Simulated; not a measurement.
# CaO: thermal expansion from first principles

Lime (CaO), cubic, space group Fm3̄m (No. 225); a = 4.795 Å. Computed with r²SCAN phonons in the quasi-harmonic approximation.

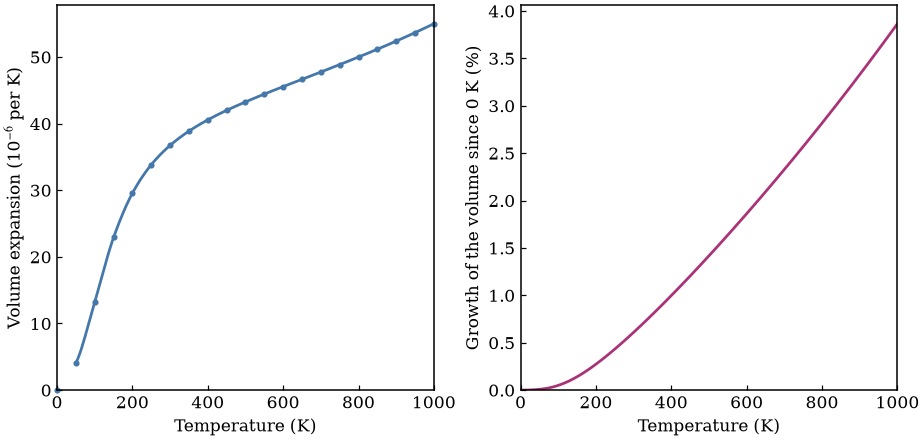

At 300 K the volume grows by 36.7 × 10⁻⁶ per kelvin, which is 12.2 × 10⁻⁶ for a length. From 0 to 1000 K the volume grows by 3.87 % in all. These are quasi-harmonic values: phonons at several volumes, no other anharmonic effects.

Wall times in the study that this comes from, which may hold more runs than are used here (unnamed code, r2SCAN, CaO, 2 atoms), all on 4 threads of Arm Neoverse V1, shared host:

| run | k-mesh | cutoff | q-mesh | runs | wall time |
| --- | --- | --- | --- | --- | --- |
| SCF | 6×6×6 | 500 eV | – | 1 | 1.2 s |
| cell relaxation | 8×8×8 | 500 eV | – | 2 | 1.5 to 2.8 s each |
| DFPT phonons and thermal expansion | 8×8×8 | 580 eV | 4×4×4 | 1 | 40 min |
